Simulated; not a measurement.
Run report: BaLiF$_{3}$, band-structure calculation

The run: band-structure calculation of BaLiF$_{3}$ (5 atoms in the cell). Method and program: DFT PBEsol, scalar-relativistic, plane waves, PAW, no spin polarisation.

The structure derives from a Materials Project entry.

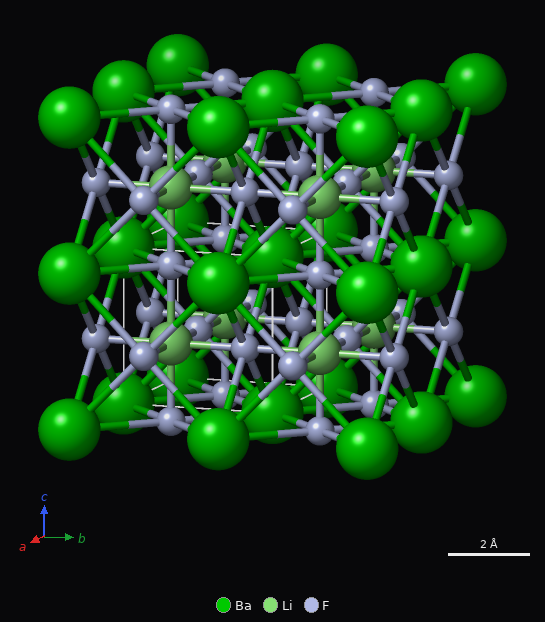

Figure 1. The structure as given in the input (ball-and-stick view of the cell of the calculation, repeated 2 × 2 × 2, seen slightly off an axis).

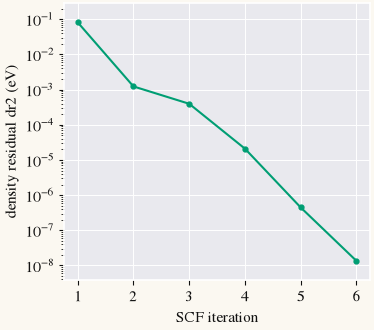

Figure 2. Convergence of the self-consistent field: density residual dr2 against the SCF iteration. The residual falls at every step.

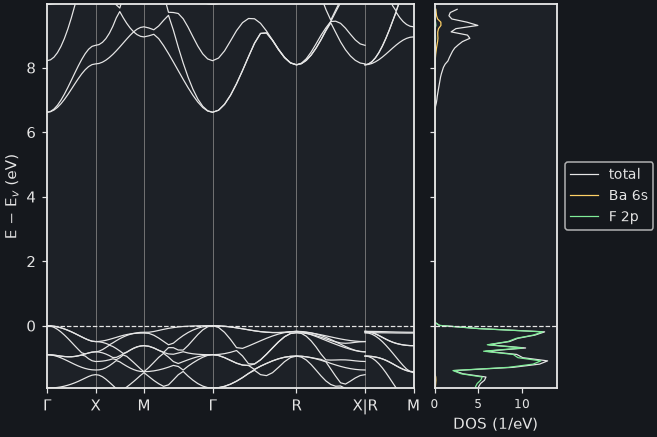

Figure 3. Band structure along Γ–X–M–Γ–R–X|R–M and density of states (projected on Löwdin-orthogonalised atomic shells), with energies from the valence-band top. There is a gap of 6.62 eV on this path, direct, at Γ.

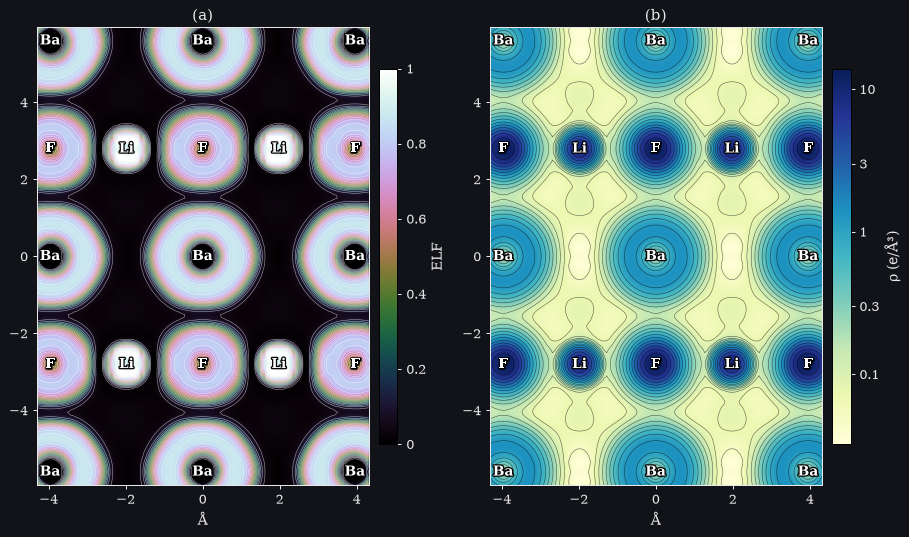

Figure 4. (a) ELF; (b) valence charge density (pseudo) on the (011̄) plane of the conventional cell. Li–F (1.98 Å): ρ at the midpoint is about 0.29 e/Å³; the ELF is about 0.40 at the midpoint. Ba–F (2.80 Å): the density is about 0.19 e/Å³ at the midpoint, with its minimum of 0.16 e/Å³ about 1.5 Å from Ba; the ELF is about 0.15 at the midpoint, which marks a largely ionic contact. Away from the nuclei the density in this plane falls to 0.03 e/Å³ at its lowest. The strong features right at Ba and Li lie inside the PAW spheres (semicore, d or f shells) and say nothing about bonding. In a PAW calculation such maps are meaningful between the atoms, not at the nuclei.

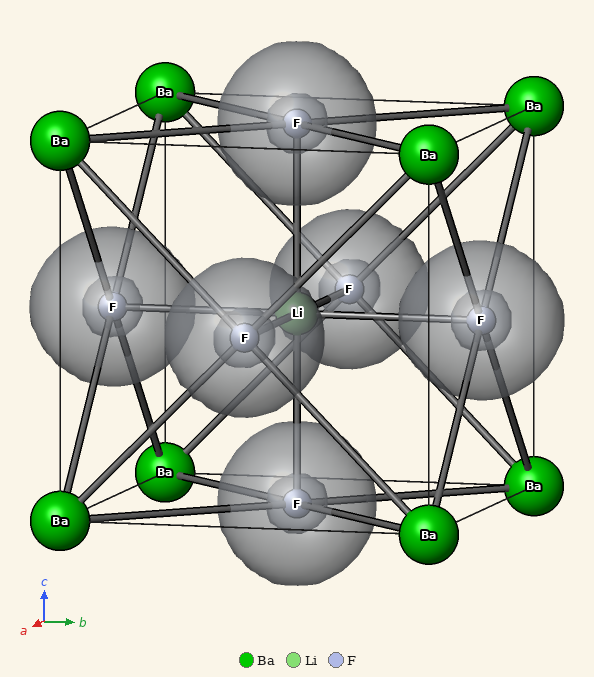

Figure 5. Isosurface of the electron localisation function at 0.7 (grey), seen slightly off an axis. Only the valence region is drawn (cores and ρ < 0.01 e/Å³ removed). Sticks mark near contacts. The outline is the cell set on symmetry axes. Profiles from the grid: Li–F (1.98 Å): the ELF is about 0.40 at the midpoint.

The input and output of the run follow.

The input
```yaml
crystal:
  lattice:
    - [3.9586053352, 0.0, 0.0]
    - [0.0, 3.9586053352, 0.0]
    - [0.0, 0.0, 3.9586053352]
  atoms:
    - { symbol: Ba, position: [0.0, 0.0, 0.0] }
    - { symbol: Li, position: [0.5, 0.5, 0.5] }
    - { symbol: F, position: [0.0, 0.5, 0.5] }
    - { symbol: F, position: [0.5, 0.5, 0.0] }
    - { symbol: F, position: [0.5, 0.0, 0.5] }
basis:
  ecutwfc: 420
kpoints:
  mp_grid: { grid: [6, 6, 6] }
  band_path:
    path:
      - [[0.0, 0.0, 0.0], [0.0, 0.5, 0.0], [0.5, 0.5, 0.0], [0.0, 0.0, 0.0], [0.5, 0.5, 0.5], [0.0, 0.5, 0.0]]
      - [[0.5, 0.5, 0.5], [0.5, 0.5, 0.0]]
    npoints: 14
hamiltonian:
  xc: pbesol
scf:
  occupations: { method: gaussian, width: 0.02 }
  n_extra_bands: 12
output:
  forces: true
  stress: true
  eigenvalues: true
  populations: true
  dos: { projected: true, de: 0.02, nscf_kmesh: { grid: [9, 9, 9] } }
  bader: true
  write_density: true
  write_potential: true
  elf: true
  volumetric_format: npy
```

Launch command:
```bash
dft run input.yaml --threads 2 --pin off --max-ram 5120MiB --backend cpu --events-out ev --progress --plain --runs-dir out
```

The program's output
```
scf.n_extra_bands = 12 over 17 filled bands (N_el = 34.0): the run solves 29 bands
Engine: dft, x86_64-unknown-linux-gnu
Pseudopotentials: kind: paw
Pseudopotential: Ba, paw, valence charge 10, recommended cutoff 420 eV (normal), Ba.paw
Pseudopotential: Li, paw, valence charge 3, recommended cutoff 420 eV (normal), Li.paw
Pseudopotential: F, paw, valence charge 7, recommended cutoff 420 eV (normal), F.paw
Functional definition: PBEsol
  exchange = pbesol_x
  correlation = pbesol_c
Crystal: 5 atoms, lattice volume = 62.034 Å³
Basis set: ecut = 420 eV, 1213 PW (Γ), exchange–correlation on 54×54×54 points (8 copies of the dense FFT grid, shifted against one another)
Bands: 29, of which v1, the nominal top of the filled ones, is band 17 counted from 1 (16 counted from 0)
Symmetry: 48 space group operations
Space group: Pm-3m (ITA 221), of the structure as read, at distance tolerance 4.0e-5 Å
k-points: 20 of 216
Non-local potential: Ba, projectors of the file, l = 0: 3, l = 1: 2, l = 2: 2, l = 3: 2
Non-local potential: Li, projectors of the file, l = 0: 3, l = 1: 2, l = 2: 1
Non-local potential: F, projectors of the file, l = 0: 2, l = 1: 2, l = 2: 1
PAW form: soft (Blöchl's): semilocal exchange-correlation on the pseudo side does not see the compensation charge
PAW frozen core: Ba, regenerated for the run's functional, and the local potential with it (the file was generated under x = pbe(κ = 0.804, μ = 0.2195149727645171), c = pbe(β = 0.06672455060314922))
PAW frozen core: F, regenerated for the run's functional, and the local potential with it (the file was generated under x = pbe(κ = 0.804, μ = 0.2195149727645171), c = pbe(β = 0.06672455060314922))
PAW one-centre angular grid: Ba, 194 points (default); XC on 64 Gauss nodes
PAW one-centre angular grid: Li, 110 points (default); XC on 64 Gauss nodes
PAW one-centre angular grid: F, 110 points (default); XC on 64 Gauss nodes
Initial density: superposition of atomic densities (neutral atoms: chi_scale 0, normalization atom), corrected by the library's trained network
Initial wavefunctions: pseudopotential atomic-orbital guess
Functional: x = pbesol(κ = 0.804, μ = 0.12345679012345678), c = pbesol(β = 0.046)
SCF iter   1: F=—  HF=-8476.194905 eV  |F-HF|=—  |Δ(HF+E_count)|=         —  Δρ=1.45e-2  dr2=8.17e-2  ethr=1.77e-3  ⟨swp⟩=7.6  Hψ=3486  notcnv=0  defer=12
preconditioner: auto → Resta (q_TF=auto, 2.468 Å⁻¹)  ε∞=3.1  [insulator: Δε(μ)=6.389 eV  Ē_g=18.412 eV  σ=0.020 eV  W_gap=1.00  n_scr=18 (ndim 8)  ℏωp=26.7 eV  f_vac=0.000  D(μ)=0.00/eV (n_scr^D=0)  ε∞_Penn≈3.1]
SCF iter   2: F=—  HF=-8476.168003 eV  |F-HF|=—  |Δ(HF+E_count)|=   2.69e-2  Δρ=2.38e-3  dr2=1.23e-3  ethr=2.40e-4  ⟨swp⟩=2.0  Hψ=1097  notcnv=0  defer=126
SCF iter   3: F=—  HF=-8476.167882 eV  |F-HF|=—  |Δ(HF+E_count)|=   1.21e-4  Δρ=9.86e-4  dr2=3.95e-4  ethr=3.60e-6  ⟨swp⟩=2.0  Hψ=882  notcnv=0  defer=133
SCF iter   4: F=—  HF=-8476.167946 eV  |F-HF|=—  |Δ(HF+E_count)|=   6.42e-5  Δρ=2.46e-4  dr2=2.09e-5  ethr=1.16e-6  ⟨swp⟩=3.0  Hψ=768  notcnv=0  defer=133
SCF iter   5: F=—  HF=-8476.168515 eV  |F-HF|=—  |Δ(HF+E_count)|=   5.68e-4  Δρ=3.07e-5  dr2=4.46e-7  ethr=6.15e-8  ⟨swp⟩=2.0  Hψ=768  notcnv=0  defer=133
SCF iter   6: F=-8476.168515 eV  HF=-8476.168515 eV  |F-HF|=1.84e-9  |Δ(HF+E_count)|=   6.28e-7  Δρ=5.02e-6  dr2=1.35e-8  ethr=2.94e-10  ⟨swp⟩=12.4  Hψ=4348  notcnv=0
SCF 1 converged in 6 iterations: F = -8476.168515 eV  dr2 = 1.35e-8
  greatest PAW one-centre occupation: 1.000 electrons in one spin orbital (limit 2), on the Li atom at site 1 (counted from 0), in its partial waves of l = 0
NSCF: frozen V_eff on 86 k-points
NSCF: frozen V_eff on 35 k-points
SCF converged after 6 iterations
Free energy (F): -8476.168515 eV
Harris-Foulkes:  -8476.168515 eV  (|F-HF|=1.84e-9)
Internal energy: -8476.168515 eV  (E = F + TS)
E sigma→0 (E₀):  -8476.168515 eV
Fermi energy:    8.356631 eV
--- Per-component energies (eV) ---
  E_band       = -141.750779
  E_kinetic    = 813.309426
  E_local      = -1885.509856  (includes V_loc(G=0)·N_el)
  E_nonlocal   = 246.488947
  E_hartree    = 694.123402
  E_xc         = -416.867005
  E_vxc        = -458.234358  (∫ρ·V_xc dr)
  E_paw        = -5740.968924  (= ΣΔE_a)
  E_vpaw       = -246.062285  (= ΣTr[D̂ρ^β])
  E_aug_tail   = 0.006166  (compensation charges beyond the density's cutoff)
  E_ewald      = -2187.029432
  E_core_change = 0.278761  (= ΣΔE_core)
  E_smearing   = -0.000000  (= −TS)
  E_closure    = -0.000000  (closes the sum)
  Σ components = -8476.168515   (vs F -8476.168515, Δ=0.00e0)
--- Forces (eV/Å), atoms counted from 1 ---
  atom   1  Ba    -0.00000000     0.00000000    -0.00000000
  atom   2  Li     0.00000000     0.00000000     0.00000000
  atom   3  F      0.00000000    -0.00000000     0.00000000
  atom   4  F      0.00000000    -0.00000000    -0.00000000
  atom   5  F     -0.00000000    -0.00000000    -0.00000000
  max |Σ_I F_I| component: 3.90e-29 eV/Å
--- Stress (GPa, compression-positive) ---
       -0.008752      -0.000000       0.000000
       -0.000000      -0.008752       0.000000
        0.000000       0.000000      -0.008752
  P = ⅓ Tr σ = -0.0088 GPa (-0.088 kbar)
--- Band table (eV; the first three rows and the last of 20) ---
  k-point 0: bands = ["-34.9818", "-18.3601", "-14.4835", "-14.1227", "-14.1227", "-3.3351", "-3.3351", "-3.3351", "3.1122", "3.1122", "3.1122", "4.1483", "4.1483", "4.1483", "5.0483", "5.0483", "5.0483", "11.6649", "11.6649", "13.2631", "15.0145", "15.0145", "15.0145", "17.6813", "17.7483", "17.7483", "17.7483", "17.8279", "17.8279"]
  k-point 1: bands = ["-34.9814", "-18.3166", "-14.5169", "-14.1751", "-14.1193", "-3.3181", "-3.2815", "-3.2815", "3.0596", "3.0596", "3.1657", "4.0201", "4.0959", "4.0959", "4.7923", "4.9598", "4.9598", "12.0138", "12.1599", "13.8609", "15.1098", "15.2627", "15.2627", "17.5934", "17.5990", "17.7322", "17.7515", "17.7515", "17.8267"]
  k-point 2: bands = ["-34.9805", "-18.2247", "-14.6102", "-14.2569", "-14.1124", "-3.2856", "-3.1686", "-3.1686", "2.8801", "2.8801", "3.3378", "3.7851", "4.1219", "4.1219", "4.2778", "4.7370", "4.7370", "12.7555", "13.1670", "15.3299", "15.5189", "15.7402", "15.7402", "17.2300", "17.4021", "17.4873", "17.7371", "17.7371", "17.8457"]
  k-point 19: bands = ["-34.9767", "-17.9776", "-14.3876", "-14.3876", "-14.3876", "-3.9959", "-3.9959", "-3.9959", "2.3178", "4.1065", "4.1065", "4.1065", "4.8309", "4.8309", "4.8718", "4.8718", "4.8718", "13.1360", "13.1360", "13.1360", "17.1420", "17.1420", "17.1420", "17.2079", "17.2079", "17.4172", "18.0218", "18.0218", "18.0218"]
--- Löwdin populations: 5 sites ---
  site symbol       q [e]
     0     Ba      8.1554
     1     Li      2.3056
     2      F      7.7464
     3      F      7.7464
     4      F      7.7464
  spilling = 0.008815 (of n_electrons = 34.000000)
--- Bader charges: 5 sites ---
  site symbol  charge [e]  shift [e]
     0     Ba      1.6629     0.0000
     1     Li      0.8972     0.0011
     2      F     -0.8534     0.0004
     3      F     -0.8534     0.0004
     4      F     -0.8534     0.0004
  estimated error of the sums over rays = 9.9e-5 e
```

File bader_charges.tsv
```
# site	symbol	x_ang	y_ang	z_ang	partial_charge_e	electrons	volume_ang3	relative_density_drop	shared_charge_e	partial_wave_shift_e
# quadrature_error_electrons = 9.9e-5
0	Ba	0.0000	0.0000	0.0000	1.66291	54.33709	21.31	-	1.66291	0.00000
1	Li	1.9793	1.9793	1.9793	0.89720	2.10280	2.73	-	0.89720	0.00108
2	F	0.0000	1.9793	1.9793	-0.85337	9.85337	12.67	-	-0.85337	0.00036
3	F	1.9793	1.9793	0.0000	-0.85337	9.85337	12.67	-	-0.85337	0.00036
4	F	1.9793	0.0000	1.9793	-0.85337	9.85337	12.67	-	-0.85337	0.00036
```

File populations.tsv
```
# site	symbol	l	j	q
# orbitals = lowdin
# n_electrons = 34.000000
# spilling = 0.008815
0	Ba	0_5S	-	1.899654
0	Ba	0_6S	-	0.310587
0	Ba	1_5P	-	5.945122
1	Li	0_1S	-	1.966213
1	Li	0_2S	-	0.339404
2	F	0_2S	-	1.921365
2	F	1_2P	-	5.825073
3	F	0_2S	-	1.921365
3	F	1_2P	-	5.825073
4	F	0_2S	-	1.921365
4	F	1_2P	-	5.825073
```

Summary

```csv
quantity,value
outcome,converged
space group (tolerance 0.01 Å),Pm-3m (221)
electrons treated,34
free energy,−8476.1685 eV
Fermi energy,8.357 eV
gap on the k-point mesh,6.62 eV
gap on the band path,6.62 eV
pressure,−0.01 GPa
largest force (length of the vector),under 0.001 eV/Å
hardware,"2 threads of Intel Xeon @ 2.50GHz (Skylake/Cascade Lake), 189 GiB of memory available, shared host"
wall time,31 s (CPU time 59 s)
peak memory,0.39 GiB
```
